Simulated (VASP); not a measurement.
# FeCo2NiTe4 under several levels and settings, part 3 of 7

Several runs on FeCo2NiTe4, each with its own level, job or cell. The cell is invented: it takes the structure of a Materials Project entry for CoNiTe2 (space group 164 there), with some of its atoms replaced by other elements, volume scaled by an estimate. It may not be a known or stable phase.

VASP 6.6.1, plane waves and PAW; the level of theory is named at each step.

Still holding for the runs below: The k-mesh is coarse for a metal.

So far, pressure (GPa): step 2 (rough relaxation of the start cell) 0.0154; step 3 (reference run) 0.0438.

**4. Density, ELF and potential (PBEsol + D3 + U, atoms displaced)**

This step: PBEsol with D3, DFT+U (Co d 4 eV, Fe d 5.3 eV, Ni d 6 eV), spin-polarised from a ferromagnetic start; plane waves and PAW (Te, Ni, Co, Fe); invented cell (VASP 6.6.1).

A single point writes out density, ELF and potential. PBEsol restores the gradient expansion of exchange and is tuned for the cells of solids. A dispersion term adds the long-range attraction that semilocal functionals lack. D3 makes the C6 coefficients depend on coordination; zero damping switches the term off at short range. A Hubbard U penalises fractional filling of the localised shell, which semilocal functionals favour.

INCAR

```
SYSTEM = FeCo2NiTe4
PREC = Accurate
ENCUT = 400
EDIFF = 1E-06
NELM = 100
ISMEAR = 0
SIGMA = 0.05
LREAL = .FALSE.
ALGO = Normal
GGA = PS
IVDW = 11
NBANDS = 42
ISPIN = 2
MAGMOM = 0 0 0 0 1 2 2 3
LDAU = .TRUE.
LDAUTYPE = 2
LDAUL = -1 2 2 2
LDAUU = 0 6 4 5.3
LDAUJ = 0 0 0 0
LDAUPRINT = 1
LASPH = .TRUE.
LMAXMIX = 4
LORBIT = 11
LWAVE = .FALSE.
LCHARG = .TRUE.
ISIF = 2
LELF = .TRUE.
LVHAR = .TRUE.
```

POSCAR

```
FeCo2NiTe4
1.0
    3.9273608996      0.0000000000      0.0000000000
   -1.9636804498      3.4011941918      0.0000000000
    0.0000000000      0.0000000000     10.6195035978
Te Ni Co Fe
4 1 2 1
Direct
    0.3310970000      0.6681510000      0.6266270000
    0.3346130000      0.6668060000      0.1312620000
    0.6586810000      0.3327320000      0.8666290000
    0.6635520000      0.3313200000      0.3749280000
   -0.0008340000      0.0023350000      0.9996380000
   -0.0042660000     -0.0006620000      0.2519650000
   -0.0015890000      0.0035410000      0.5021810000
    0.0063090000      0.0029670000      0.7478360000
```

KPOINTS

```
Automatic mesh
0
Gamma
6 6 2
0 0 0
```

Potentials, in the order of the species: Te, Ni, Co and Fe (PBE family, release 54).

The run is started by

```
$ mpirun -np 4 vasp_std
```

Log:

```text
[banner, memory and clock lines left out]
running    4 mpi-ranks, on    1 nodes
 distrk:  each k-point on    4 cores,    1 groups
 distr:  one band on    1 cores,    4 groups

 POSCAR found type information on POSCAR TeNiCoFe
 POSCAR found :  4 types and       8 ions
|                                                                             |
|               ----> ADVICE to this user running VASP <----                  |
|                                                                             |
|     You enforced a specific xc type in the INCAR file but a different       |
|     [... a line on the potential file left out ...]
|     I HOPE YOU KNOW WHAT YOU ARE DOING!                                     |
|                                                                             |

 LDA part: xc-table for (Slater+PW92), standard interpolation
 [... a notice as in an earlier step ...]

 POSCAR, INCAR and KPOINTS ok, starting setup
 FFT: planning ... GRIDC
 FFT: planning ... GRID_SOFT
 FFT: planning ... GRID
 WAVECAR not read
 entering main loop
       N       E                     dE             d eps       ncg     rms          rms(c)
DAV:   1     0.407954351086E+03    0.40795E+03   -0.20557E+04  7040   0.114E+03
DAV:   2     0.520301356043E+01   -0.40275E+03   -0.38374E+03  7080   0.294E+02
DAV:   3    -0.310342171861E+02   -0.36237E+02   -0.34267E+02  8228   0.108E+02
DAV:   4    -0.323308249671E+02   -0.12966E+01   -0.12867E+01  8516   0.191E+01
DAV:   5    -0.323749130842E+02   -0.44088E-01   -0.44067E-01  9828   0.363E+00    0.284E+01
DAV:   6    -0.438338850147E+02   -0.11459E+02   -0.60991E+01  8564   0.141E+02    0.647E+01
DAV:   7    -0.331625999114E+02    0.10671E+02   -0.91173E+01  8220   0.980E+01    0.159E+01
DAV:   8    -0.323477075338E+02    0.81489E+00   -0.19095E+01  8840   0.827E+01    0.151E+01
DAV:   9    -0.328169140740E+02   -0.46921E+00   -0.12586E+01  9656   0.642E+01    0.119E+01
DAV:  10    -0.321931685156E+02    0.62375E+00   -0.58116E+00  9232   0.306E+01    0.554E+00
DAV:  11    -0.322671888280E+02   -0.74020E-01   -0.12421E+00  9344   0.186E+01    0.358E+00
DAV:  12    -0.322999039627E+02   -0.32715E-01   -0.30898E-01  9444   0.101E+01    0.228E+00
DAV:  13    -0.324421005923E+02   -0.14220E+00   -0.20277E-01 11036   0.433E+00    0.184E+00
DAV:  14    -0.325380467090E+02   -0.95946E-01   -0.10343E-01 10128   0.437E+00    0.218E+00
DAV:  15    -0.325460638705E+02   -0.80172E-02   -0.23947E-02  9056   0.127E+00    0.211E+00
DAV:  16    -0.325693670391E+02   -0.23303E-01   -0.93936E-03 11712   0.172E+00    0.226E+00
DAV:  17    -0.325928997440E+02   -0.23533E-01   -0.16225E-02 11480   0.223E+00    0.213E+00
DAV:  18    -0.326549934401E+02   -0.62094E-01   -0.20405E-01 10256   0.100E+01    0.142E+00
DAV:  19    -0.326812159754E+02   -0.26223E-01   -0.11499E-01  9456   0.252E+00    0.599E-01
DAV:  20    -0.326863084087E+02   -0.50924E-02   -0.37458E-02  9604   0.316E+00    0.567E-01
DAV:  21    -0.326956874199E+02   -0.93790E-02   -0.19522E-02  9608   0.258E+00    0.358E-01
DAV:  22    -0.326979866961E+02   -0.22993E-02   -0.84503E-03 10696   0.117E+00    0.332E-01
DAV:  23    -0.326970439935E+02    0.94270E-03   -0.25710E-03  9112   0.487E-01    0.362E-01
DAV:  24    -0.326962967470E+02    0.74725E-03   -0.81237E-04 10176   0.229E-01    0.347E-01
DAV:  25    -0.326945250124E+02    0.17717E-02   -0.86211E-03 10312   0.109E+00    0.323E-01
DAV:  26    -0.326936123743E+02    0.91264E-03   -0.70103E-03 11176   0.803E-01    0.267E-01
DAV:  27    -0.326941823678E+02   -0.56999E-03   -0.20705E-03  9920   0.713E-01    0.120E-01
DAV:  28    -0.326942416611E+02   -0.59293E-04   -0.51801E-04 10360   0.252E-01    0.101E-01
DAV:  29    -0.326944830666E+02   -0.24141E-03   -0.35666E-04 10560   0.346E-01    0.647E-02
DAV:  30    -0.326945790053E+02   -0.95939E-04   -0.23547E-04 10908   0.227E-01    0.457E-02
[...]
DAV:  38    -0.326946737944E+02    0.62967E-05   -0.23948E-06  5456   0.132E-02    0.314E-02
DAV:  39    -0.326946597151E+02    0.14079E-04   -0.55236E-06  5188   0.197E-02    0.316E-02
DAV:  40    -0.326946464065E+02    0.13309E-04   -0.80875E-06  6436   0.163E-02    0.322E-02
DAV:  41    -0.326944990603E+02    0.14735E-03   -0.70113E-04 10304   0.185E-01    0.358E-02
DAV:  42    -0.326942680231E+02    0.23104E-03   -0.29301E-03 10812   0.376E-01    0.398E-02
DAV:  43    -0.326941629323E+02    0.10509E-03   -0.29915E-03 11376   0.377E-01    0.404E-02
DAV:  44    -0.326941981218E+02   -0.35189E-04   -0.25516E-04 10768   0.980E-02    0.319E-02
DAV:  45    -0.326942045685E+02   -0.64467E-05   -0.34930E-05 10008   0.461E-02    0.206E-02
DAV:  46    -0.326942101250E+02   -0.55565E-05   -0.17189E-05  9564   0.545E-02    0.706E-03
DAV:  47    -0.326942087055E+02    0.14195E-05   -0.22553E-05  8332   0.381E-02    0.563E-03
DAV:  48    -0.326942077999E+02    0.90560E-06   -0.32754E-05  9164   0.394E-02    0.418E-03
DAV:  49    -0.326942084817E+02   -0.68184E-06   -0.76288E-06  6980   0.187E-02
   1 F= -.34887640E+02 E0= -.34885690E+02  d E =-.390123E-02  mag=     4.6056
```

The job ended after 2.7 min (4 MPI ranks of Intel Xeon 6975P-C (Granite Rapids), shared host; peak memory 1.1 GiB; 11 min of CPU time).

From OUTCAR (step 4):

```text
 Subroutine GETGRP returns: Found  1 space group operations
 (whereof  1 operations were pure point group operations)

The static configuration has the point symmetry C_1 .

 Found     40 irreducible k-points:

   k-points           NKPTS =     40   k-points in BZ     NKDIM =     40   number of bands    NBANDS=     44

   NELECT =      60.0000    total number of electrons

atom =   5  type =  2  l = 2

 onsite density matrix

spin component  1

  0.7935  0.0010 -0.0012  0.1928  0.0011
  0.0010  0.6799  0.0011 -0.0047  0.1947
 -0.0012  0.0011  0.9301  0.0016 -0.0008
  0.1928 -0.0047  0.0016  0.6818  0.0010
  0.0011  0.1947 -0.0008  0.0010  0.7917

spin component  2

  0.9530 -0.0000 -0.0001 -0.0134 -0.0000
 -0.0000  0.9654  0.0000  0.0003 -0.0133
 -0.0001  0.0000  0.9476 -0.0000  0.0001
 -0.0134  0.0003 -0.0000  0.9655 -0.0000
 -0.0000 -0.0133  0.0001 -0.0000  0.9529

 occupancies and eigenvectors

  o =  0.5310  v =  0.3069 -0.6852  0.0055 -0.4171  0.5122  0.0000  0.0000  0.0000  0.0000  0.0000      0.0000  0.0000  0.0000  0.0000  0.0000  0.0000  0.0000  0.0000  0.0000  0.0000
  o =  0.5390  v = -0.5165 -0.4105 -0.0026  0.6819  0.3158  0.0000  0.0000  0.0000  0.0000  0.0000      0.0000  0.0000  0.0000  0.0000  0.0000  0.0000  0.0000  0.0000  0.0000  0.0000
  o =  0.9301  v = -0.0077  0.0013  1.0000  0.0006 -0.0039  0.0000  0.0000  0.0000  0.0000  0.0000      0.0000  0.0000  0.0000  0.0000  0.0000  0.0000  0.0000  0.0000  0.0000  0.0000
  o =  0.9383  v =  0.6706  0.3257  0.0061  0.4998  0.4409  0.0000  0.0000  0.0000  0.0000  0.0000      0.0000  0.0000  0.0000  0.0000  0.0000  0.0000  0.0000  0.0000  0.0000  0.0000
  o =  0.9384  v =  0.4351 -0.5059  0.0013  0.3334 -0.6660  0.0000  0.0000  0.0000  0.0000  0.0000      0.0000  0.0000  0.0000  0.0000  0.0000  0.0000  0.0000  0.0000  0.0000  0.0000
  o =  0.9444  v =  0.0000  0.0000  0.0000  0.0000  0.0000  0.5079 -0.4289  0.0475  0.3283 -0.6694      0.0000  0.0000  0.0000  0.0000  0.0000  0.0000  0.0000  0.0000  0.0000  0.0000
  o =  0.9445  v =  0.0000  0.0000  0.0000  0.0000  0.0000  0.6726  0.3215  0.0080  0.4249  0.5134      0.0000  0.0000  0.0000  0.0000  0.0000  0.0000  0.0000  0.0000  0.0000  0.0000
  o =  0.9476  v =  0.0000  0.0000  0.0000  0.0000  0.0000  0.0284 -0.0194 -0.9988  0.0207 -0.0267      0.0000  0.0000  0.0000  0.0000  0.0000  0.0000  0.0000  0.0000  0.0000  0.0000
  o =  0.9737  v =  0.0000  0.0000  0.0000  0.0000  0.0000  0.3051  0.6970 -0.0027 -0.4711 -0.4463      0.0000  0.0000  0.0000  0.0000  0.0000  0.0000  0.0000  0.0000  0.0000  0.0000
  o =  0.9741  v =  0.0000  0.0000  0.0000  0.0000  0.0000 -0.4423  0.4760  0.0006  0.6995 -0.2975      0.0000  0.0000  0.0000  0.0000  0.0000  0.0000  0.0000  0.0000  0.0000  0.0000

atom =   6  type =  3  l = 2

 onsite density matrix

spin component  1

  0.8872 -0.0002  0.0000 -0.0185 -0.0001
 -0.0002  0.9028  0.0003 -0.0000 -0.0181
  0.0000  0.0003  0.8895  0.0006  0.0002
 -0.0185 -0.0000  0.0006  0.9019 -0.0002
 -0.0001 -0.0181  0.0002 -0.0002  0.8873

spin component  2

  0.6767  0.0013 -0.0021 -0.3205  0.0023
  0.0013  0.4355 -0.0012 -0.0011 -0.3212
 -0.0021 -0.0012  0.8850 -0.0036 -0.0006
 -0.3205 -0.0011 -0.0036  0.4375  0.0013
  0.0023 -0.3212 -0.0006  0.0013  0.6760

 occupancies and eigenvectors

  o =  0.2122  v =  0.0000  0.0000  0.0000  0.0000  0.0000 -0.2364  0.7485 -0.0008 -0.3358  0.5206      0.0000  0.0000  0.0000  0.0000  0.0000  0.0000  0.0000  0.0000  0.0000  0.0000
  o =  0.2155  v =  0.0000  0.0000  0.0000  0.0000  0.0000  0.5189  0.3390  0.0065  0.7496  0.2318      0.0000  0.0000  0.0000  0.0000  0.0000  0.0000  0.0000  0.0000  0.0000  0.0000
  o =  0.8746  v =  0.7923  0.1582 -0.0289  0.5385  0.2374  0.0000  0.0000  0.0000  0.0000  0.0000      0.0000  0.0000  0.0000  0.0000  0.0000  0.0000  0.0000  0.0000  0.0000  0.0000
  o =  0.8754  v = -0.2370  0.5279 -0.0154 -0.1597  0.7997  0.0000  0.0000  0.0000  0.0000  0.0000      0.0000  0.0000  0.0000  0.0000  0.0000  0.0000  0.0000  0.0000  0.0000  0.0000
  o =  0.8850  v =  0.0000  0.0000  0.0000  0.0000  0.0000  0.0208 -0.0060 -0.9997 -0.0068  0.0121      0.0000  0.0000  0.0000  0.0000  0.0000  0.0000  0.0000  0.0000  0.0000  0.0000
  o =  0.8895  v =  0.0294  0.0091  0.9993 -0.0018  0.0216  0.0000  0.0000  0.0000  0.0000  0.0000      0.0000  0.0000  0.0000  0.0000  0.0000  0.0000  0.0000  0.0000  0.0000  0.0000
  o =  0.8988  v =  0.0000  0.0000  0.0000  0.0000  0.0000  0.0929  0.5663 -0.0109 -0.0680 -0.8160      0.0000  0.0000  0.0000  0.0000  0.0000  0.0000  0.0000  0.0000  0.0000  0.0000
  o =  0.8992  v =  0.0000  0.0000  0.0000  0.0000  0.0000  0.8159 -0.0631  0.0224 -0.5662  0.0960      0.0000  0.0000  0.0000  0.0000  0.0000  0.0000  0.0000  0.0000  0.0000  0.0000
  o =  0.9145  v = -0.5406 -0.2243  0.0162  0.7972  0.1473  0.0000  0.0000  0.0000  0.0000  0.0000      0.0000  0.0000  0.0000  0.0000  0.0000  0.0000  0.0000  0.0000  0.0000  0.0000
  o =  0.9148  v =  0.1515 -0.8037 -0.0090 -0.2214  0.5311  0.0000  0.0000  0.0000  0.0000  0.0000      0.0000  0.0000  0.0000  0.0000  0.0000  0.0000  0.0000  0.0000  0.0000  0.0000

atom =   7  type =  3  l = 2

 onsite density matrix

spin component  1

  0.9057  0.0000 -0.0003  0.0098 -0.0003
  0.0000  0.9144 -0.0001  0.0003  0.0091
 -0.0003 -0.0001  0.9041  0.0001  0.0001
  0.0098  0.0003  0.0001  0.9135  0.0000
[...]
0.0033  0.1369 -0.0034  0.0033  0.1217
  0.0066 -0.0034  0.9001 -0.0096  0.0015
  0.1250  0.0033 -0.0096  0.1398  0.0033
  0.0025  0.1217  0.0015  0.0033  0.2124

 occupancies and eigenvectors

  o =  0.0472  v =  0.0000  0.0000  0.0000  0.0000  0.0000  0.2493 -0.7317 -0.0095 -0.3303  0.5415      0.0000  0.0000  0.0000  0.0000  0.0000  0.0000  0.0000  0.0000  0.0000  0.0000
  o =  0.0476  v =  0.0000  0.0000  0.0000  0.0000  0.0000  0.5383  0.3361 -0.0107 -0.7340 -0.2416      0.0000  0.0000  0.0000  0.0000  0.0000  0.0000  0.0000  0.0000  0.0000  0.0000
  o =  0.2987  v =  0.0000  0.0000  0.0000  0.0000  0.0000  0.3957 -0.5155 -0.0010  0.2859 -0.7042      0.0000  0.0000  0.0000  0.0000  0.0000  0.0000  0.0000  0.0000  0.0000  0.0000
  o =  0.3127  v =  0.0000  0.0000  0.0000  0.0000  0.0000  0.7011  0.2931  0.0014  0.5198  0.3904      0.0000  0.0000  0.0000  0.0000  0.0000  0.0000  0.0000  0.0000  0.0000  0.0000
  o =  0.9003  v =  0.0000  0.0000  0.0000  0.0000  0.0000 -0.0075  0.0042 -0.9999  0.0114 -0.0013      0.0000  0.0000  0.0000  0.0000  0.0000  0.0000  0.0000  0.0000  0.0000  0.0000
  o =  0.9379  v = -0.0161  0.0097 -0.9995  0.0210 -0.0105  0.0000  0.0000  0.0000  0.0000  0.0000      0.0000  0.0000  0.0000  0.0000  0.0000  0.0000  0.0000  0.0000  0.0000  0.0000
  o =  0.9511  v =  0.6182  0.3889 -0.0120 -0.5043 -0.4606  0.0000  0.0000  0.0000  0.0000  0.0000      0.0000  0.0000  0.0000  0.0000  0.0000  0.0000  0.0000  0.0000  0.0000  0.0000
  o =  0.9512  v = -0.4745  0.5017  0.0269  0.3711 -0.6202  0.0000  0.0000  0.0000  0.0000  0.0000      0.0000  0.0000  0.0000  0.0000  0.0000  0.0000  0.0000  0.0000  0.0000  0.0000
  o =  0.9673  v = -0.5556 -0.3536 -0.0063 -0.6987 -0.2793  0.0000  0.0000  0.0000  0.0000  0.0000      0.0000  0.0000  0.0000  0.0000  0.0000  0.0000  0.0000  0.0000  0.0000  0.0000
  o =  0.9680  v =  0.2892 -0.6869  0.0019  0.3455 -0.5702  0.0000  0.0000  0.0000  0.0000  0.0000      0.0000  0.0000  0.0000  0.0000  0.0000  0.0000  0.0000  0.0000  0.0000  0.0000

 E-fermi :   9.6927

 spin component 1
 k-point     1 :       0.0000    0.0000    0.0000
  band No.  band energies     occupation
    ...
     25       7.7602      1.00000
     26       8.0266      1.00000
     27       8.5716      1.00000
     28       8.8971      1.00000
     29       8.9562      1.00000
     30       9.8338      0.00003
     31       9.8482      0.00001
     32      10.4673      0.00000
     33      10.4692      0.00000
     34      11.2439      0.00000
    ...

 k-point     2 :       0.1667    0.0000    0.0000
  band No.  band energies     occupation
    ...
     28       8.2636      1.00000
     29       8.6686      1.00000
     30       9.2295      1.00000
     31       9.4492      1.00000
     32       9.5647      0.99985
     33      10.1496      0.00000
     34      10.1586      0.00000
     35      11.2979      0.00000
     36      11.4190      0.00000
     37      13.2146      0.00000
    ...

 k-point     3 :       0.0000    0.1667    0.0000
  band No.  band energies     occupation
    ...
     28       8.2433      1.00000
     29       8.6706      1.00000
     30       9.2549      1.00000
     31       9.4551      1.00000
     32       9.5696      0.99975
     33      10.1395      0.00000
     34      10.1573      0.00000
     35      11.2801      0.00000
     36      11.4369      0.00000
     37      13.2242      0.00000
    ...

 k-point     4 :      -0.1667    0.1667    0.0000
  band No.  band energies     occupation
    ...
     28       8.2396      1.00000
     29       8.6644      1.00000
     30       9.2546      1.00000
     31       9.4696      1.00000
     32       9.5715      0.99970
     33      10.1277      0.00000
     34      10.1502      0.00000
     35      11.2699      0.00000
     36      11.4552      0.00000
     37      13.2248      0.00000
    ...

 Edisp (eV)   -2.19343

  Total       6.42156     6.25883     2.67635     0.18665     0.04981     0.13180
  in kB      72.52949    70.69148    30.22859     2.10810     0.56263     1.48863
  external pressure =       57.82 kB  Pullay stress =        0.00 kB

 POSITION                                       TOTAL-FORCE (eV/Angst)
 -----------------------------------------------------------------------------------
     -0.01170      2.27251      6.65447         0.141195      0.039326     -1.484849
      0.00475      2.26794      1.39394        -0.142629     -0.002853     -0.490159
      1.93350      1.13169      9.20317         0.350873      0.102553      1.855370
      1.95540      1.12688      3.98155        -0.044306      0.087867      0.051966
      3.91950      0.00794     10.61566        -0.021184     -0.029645      0.135661
      1.94823      3.39894      2.67574         0.103297     -0.014647      0.129854
      3.91417      0.01204      5.33291         0.013338     -0.086240     -0.123945
      0.01895      0.01009      7.94165        -0.400586     -0.096361     -0.073900
 -----------------------------------------------------------------------------------
    total drift:                                0.000579      0.000044      0.001444

  FREE ENERGIE OF THE ION-ELECTRON SYSTEM (eV)
  ---------------------------------------------------
  free  energy   TOTEN  =       -34.8876403998 eV

  energy  without entropy=      -34.8837391695  energy(sigma->0) =      -34.88568978

 total charge
# of ion       s       p       d       tot
------------------------------------------
    1        1.370   2.046   0.088   3.505
    2        1.358   1.989   0.078   3.424
    3        1.371   2.037   0.080   3.487
    4        1.373   1.971   0.084   3.428
    5        0.374   0.396   8.629   9.399
    6        0.372   0.430   7.547   8.349
    7        0.372   0.426   7.515   8.312
    8        0.400   0.506   6.352   7.258
--------------------------------------------------
tot          6.989   9.801  30.372  47.162

 magnetization (x)
# of ion       s       p       d       tot
------------------------------------------
    1        0.022  -0.068   0.001  -0.045
    2       -0.013  -0.177   0.004  -0.186
    3       -0.002  -0.073   0.002  -0.073
    4        0.017  -0.193   0.004  -0.171
    5        0.005  -0.002  -0.908  -0.904
    6        0.009   0.001   1.358   1.368
    7        0.009   0.014   1.540   1.564
    8        0.023   0.027   3.163   3.214
--------------------------------------------------
tot          0.071  -0.471   5.165   4.766

[... 4 parts as in an earlier step ...]

[... 11 further parts left out ...]
```

The magnetic state follows from one typed start and may not be the lowest. A U on the itinerant d states of such a compound is hard to justify; it moves the bands at the Fermi level and favours large moments. The PAW data sets were made with PBE, which is usual practice but a small mismatch for other functionals.

Numbers from this step:

| Item | Value |
| --- | --- |
| SCF cycles | 49 |
| irreducible k-points | 40 |
| symmetry operations | 1 |
| free energy (TOTEN) | -34.89 eV |
| energy at zero smearing | -34.89 eV |
| Fermi energy | 9.693 eV |
| pressure | 5.782 GPa |
| moment of the cell, from the last line of the log | 4.606 μB |

Spin moment in the PAW sphere by atom:

| atom | spin moment in the PAW sphere (μB) |
| --- | --- |
| Te1 | -0.04 |
| Te2 | -0.19 |
| Te3 | -0.07 |
| Te4 | -0.17 |
| Ni5 | -0.90 |
| Co6 | 1.37 |
| Co7 | 1.56 |
| Fe8 | 3.21 |

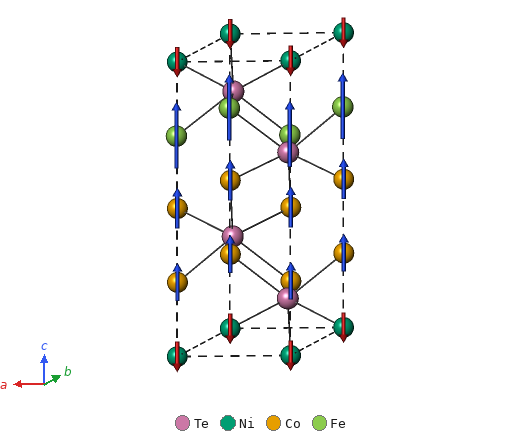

Spin moment in the PAW sphere as arrows, the longest 3.21 μB. Up and down stand for the sign. Arrows give size and sign along the axis of quantisation, drawn up and down the page. Each arrow also spans its atom, so small moments look longer than they are. The two directions have two colours. Bonds to atoms that aren't drawn are left out. Some periodic images of atoms are drawn too.

Force by atom:

```csv
atom,x (eV/Å),y (eV/Å),z (eV/Å),size
Te1,0.14,0.04,-1.48,1.49
Te2,-0.14,0.00,-0.49,0.51
Te3,0.35,0.10,1.86,1.89
Te4,-0.04,0.09,0.05,0.11
Ni5,-0.02,-0.03,0.14,0.14
Co6,0.10,-0.01,0.13,0.17
Co7,0.01,-0.09,-0.12,0.15
Fe8,-0.40,-0.10,-0.07,0.42
```

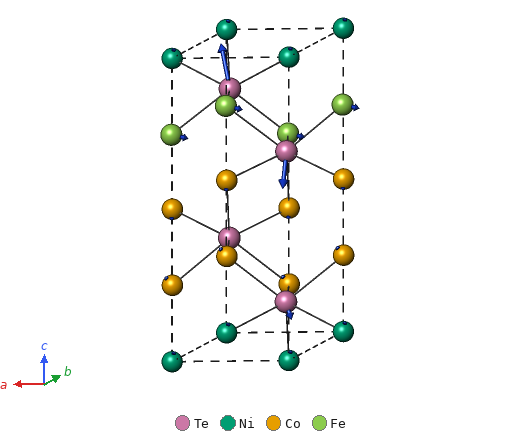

Force as arrows, the longest 1.89 eV/Å. Bonds to atoms that aren't drawn are left out. Some periodic images of atoms are drawn too.

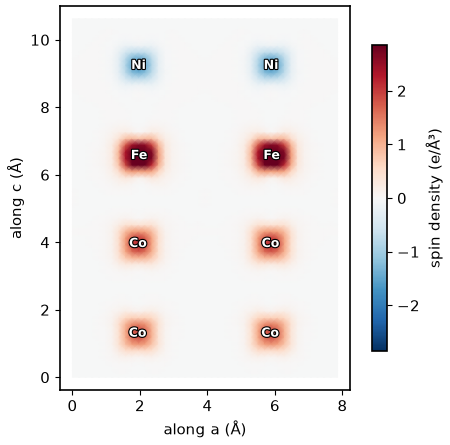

Spin density in the ac plane at fractional y = 0.002, with atoms of Ni and Co and Fe within 0.2 Å of it. The map starts off the cell's origin, so that atoms lie inside it.

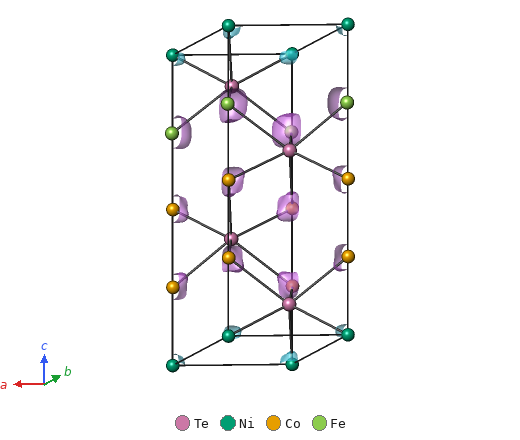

Surfaces of spin density = ±0.81 e/Å³, which hold about 50 % of the integral of its size. The two colours are the two signs. Bonds to atoms that aren't drawn are left out.

(Continued in part 4 of 7.)

[Lines on the potential files, build, host, timing and source positions are cut from VASP's logs without a mark.]

[Logs are printed without paths, hosts, clocks, repeated set-up lines and the standing remarks that a program may print on its own settings, such as how far it seeks lower states.]

[Hosts, paths, dates, database ids (printed as entryN), source tags and the programs' standing remarks are cut or masked in the printed files.]

[A measured line is paired with the nearest computed mode of its activity, which favours agreement.]

[In band tables of VASP the shares of atoms and orbitals are scaled to a sum of 1 inside the atoms' spheres.]
